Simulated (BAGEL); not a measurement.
# CCl3F (trichlorofluoromethane): PBE0/6-31G(d) (density fitting with cc-pvqz-jkfit, spherical functions)

Aim: the energy change on altering one bond length of CCl3F (trichlorofluoromethane) at PBE0/6-31G* (density fitting with cc-pvqz-jkfit, spherical functions), from 2 runs. 

Program for the calculation: BAGEL 1.2.2.

1 further run of the same task is left out (set aside as unsound or not needed).

**Experimental background.**

From NIST CCCBDB, for the gas: dipole moment 0.45 D.

The results are compared with them further down.

## Step 1: Starting point

CCl3F: 5 atoms, total charge 0, spin state singlet. As SMILES, `FC(Cl)(Cl)Cl`. The coordinates come from a PBE0-D4/def2-TZVP relaxation.

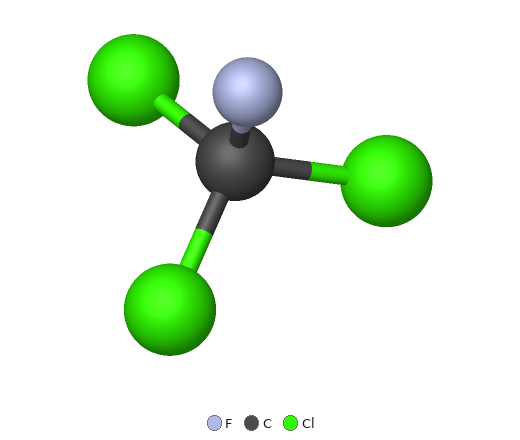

The structure, seen from a chosen angle (fluorine light blue, carbon dark grey, chlorine green).

## Step 2: The energy at PBE0/6-31G(d) (density fitting with cc-pvqz-jkfit, spherical functions)

The input, job.json:

```json
{ "bagel": [

{
  "title": "molecule",
  "basis": "6-31gs.json",
  "df_basis": "cc-pvqz-jkfit",
  "angstrom": true,
  "geometry": [
    { "atom": "F", "xyz": [       0.911880,      -0.820730,       0.677360 ] },
    { "atom": "C", "xyz": [       0.044670,      -0.040210,       0.033190 ] },
    { "atom": "Cl", "xyz": [      -1.384510,       0.157610,       1.040990 ] },
    { "atom": "Cl", "xyz": [      -0.379970,      -0.814480,      -1.489160 ] },
    { "atom": "Cl", "xyz": [       0.807920,       1.517810,      -0.262390 ] }
  ]
},

{ "title": "ks", "xc_func": "pbe0" },

{ "title": "print", "file": "orbitals.molden", "orbitals": true }

]}
```

The basis set 6-31G* is read from a file made from the Basis Set Exchange's data (not shown).

Command:

```
$ BAGEL_NUM_THREADS=1 BAGEL job.json > job.out
```

What it wrote:

```text
* using 1 threads per process

  ===============================================================
  ===============================================================

  *** Geometry ***

  { "atom" : "F", "xyz" : [      1.723203,     -1.550955,      1.280025 ] },
  { "atom" : "C", "xyz" : [      0.084414,     -0.075986,      0.062720 ] },
  { "atom" : "Cl", "xyz" : [     -2.616345,      0.297840,      1.967186 ] },
  { "atom" : "Cl", "xyz" : [     -0.718039,     -1.539144,     -2.814105 ] },
  { "atom" : "Cl", "xyz" : [      1.526748,      2.868245,     -0.495845 ] },

  Number of auxiliary basis functions:      656

  Since a DF basis is specified, we compute 2- and 3-index integrals:
    o Being stored without compression. Storage requirement is 0.035 GB

  Number of basis functions:       82
  Number of electrons      :       66

    * METHOD: MOLECULE                             0.39

  *** Kohn-Sham DFT ***

    * Removing 9638 points whose weight is below 1.00e-10
    * Grid points: 64892

  === Nuclear Repulsion ===
   368.4609487492

       - DIIS with orbital gradients will be used.

  === KS iteration (pbe0 / 6-31gs.json) ===
      0      -1486.39311445          0.16125606           0.33
      1      -1484.43883311          0.15871675           0.30
      2      -1453.92587495          0.22806730           0.32
      3      -1515.10139651          0.06618036           0.30
      4      -1517.05119152          0.03875403           0.32
      5      -1517.83265479          0.00800454           0.29
      6      -1517.81661948          0.01076898           0.29
      7      -1517.87108792          0.00056064           0.29
      8      -1517.87129009          0.00015022           0.29
      9      -1517.87130359          0.00008073           0.28
     10      -1517.87130677          0.00002209           0.30
     11      -1517.87130703          0.00000329           0.30
     12      -1517.87130704          0.00000034           0.29
     13      -1517.87130704          0.00000024           0.30
     14      -1517.87130704          0.00000005           0.30
     15      -1517.87130704          0.00000001           0.31
    * SCF iteration converged.

    * Permanent dipole moment:
           (    0.058340,    -0.052488,     0.043324) a.u.

    * METHOD: KS                                   5.05

    * METHOD: PRINT                                0.01

  ===============================================================
```

Wall time 5.7 s (1 thread of Arm Neoverse V2, shared host); peak memory 0.32 GiB.

## Step 3: The distorted shape at the same level

The input, input.json:

```json
{ "bagel" : [

{
  "title" : "molecule",
  "basis" : "6-31gs.json",
  "df_basis" : "cc-pvqz-jkfit",
  "angstrom" : true,
  "geometry" : [
    { "atom" : "F", "xyz" : [       1.041987,      -0.937831,       0.774004 ] },
    { "atom" : "C", "xyz" : [       0.044670,      -0.040210,       0.033190 ] },
    { "atom" : "Cl", "xyz" : [      -1.384510,       0.157610,       1.040990 ] },
    { "atom" : "Cl", "xyz" : [      -0.379970,      -0.814480,      -1.489160 ] },
    { "atom" : "Cl", "xyz" : [       0.807920,       1.517810,      -0.262390 ] }
  ]
},

{ "title" : "ks", "xc_func" : "pbe0" },

{ "title" : "print", "file" : "orbitals.molden", "orbitals" : true }

]}
```

The basis set 6-31G* is read from a file made from the Basis Set Exchange's data (not shown).

Command:

```
$ BAGEL_NUM_THREADS=1 BAGEL input.json > input.out
```

What it wrote:

```text
* using 1 threads per process

  ===============================================================
  ===============================================================

  *** Geometry ***

  { "atom" : "F", "xyz" : [      1.969070,     -1.772244,      1.462656 ] },
  { "atom" : "C", "xyz" : [      0.084414,     -0.075986,      0.062720 ] },
  { "atom" : "Cl", "xyz" : [     -2.616345,      0.297840,      1.967186 ] },
  { "atom" : "Cl", "xyz" : [     -0.718039,     -1.539144,     -2.814105 ] },
  { "atom" : "Cl", "xyz" : [      1.526748,      2.868245,     -0.495845 ] },

  Number of auxiliary basis functions:      656

  Since a DF basis is specified, we compute 2- and 3-index integrals:
    o Being stored without compression. Storage requirement is 0.035 GB

  Number of basis functions:       82
  Number of electrons      :       66

    * METHOD: MOLECULE                             0.40

  *** Kohn-Sham DFT ***

    * Removing 9390 points whose weight is below 1.00e-10
    * Grid points: 65140

  === Nuclear Repulsion ===
   360.1502505020

       - DIIS with orbital gradients will be used.

  === KS iteration (pbe0 / 6-31gs.json) ===
      0      -1487.29623900          0.15889233           0.36
      1      -1493.80838608          0.13592107           0.32
      2      -1476.46953239          0.23005723           0.32
      3      -1514.84692936          0.06803349           0.33
      4      -1517.06742719          0.03824408           0.31
      5      -1517.80323404          0.00806284           0.31
      6      -1517.83099265          0.00653066           0.31
      7      -1517.85094342          0.00068653           0.30
      8      -1517.85128913          0.00012476           0.32
      9      -1517.85130491          0.00001276           0.33
     10      -1517.85130502          0.00000638           0.33
     11      -1517.85130505          0.00000121           0.33
     12      -1517.85130505          0.00000045           0.33
     13      -1517.85130505          0.00000021           0.32
     14      -1517.85130505          0.00000005           0.31
     15      -1517.85130505          0.00000001           0.31
     16      -1517.85130505          0.00000000           0.31
    * SCF iteration converged.

    * Permanent dipole moment:
           (    0.293167,    -0.263844,     0.217762) a.u.

    * METHOD: KS                                   5.68

    * METHOD: PRINT                                0.01

  ===============================================================
```

Wall time 6.3 s (1 thread of Arm Neoverse V2, shared host); peak memory 0.32 GiB.

## Step 4: Results

At PBE0/6-31G* (density fitting with cc-pvqz-jkfit, spherical functions):

```
                                                         quantity           value
                                        first shape: total energy  -1517.87131 Eh
                                       first shape: dipole moment          0.23 D
                                         first shape: HOMO energy        -9.11 eV
                                         first shape: LUMO energy        -1.18 eV
                                       first shape: HOMO–LUMO gap         7.93 eV
                                    distorted shape: total energy  -1517.85131 Eh
                                   distorted shape: dipole moment          1.15 D
                                     distorted shape: HOMO energy        -9.29 eV
                                     distorted shape: LUMO energy        -1.43 eV
                                   distorted shape: HOMO–LUMO gap         7.86 eV
energy change with the F1–C2 bond stretched from 1.333 to 1.533 Å        0.544 eV
```

With the F1–C2 bond stretched from 1.333 to 1.533 Å the energy rises by 0.54 eV (52.5 kJ/mol). The first shape isn't relaxed at this level, so the change isn't measured from a minimum. The measured dipole moment is 0.45 D (NIST CCCBDB); the computed value is 0.22 D (49 %) too low.
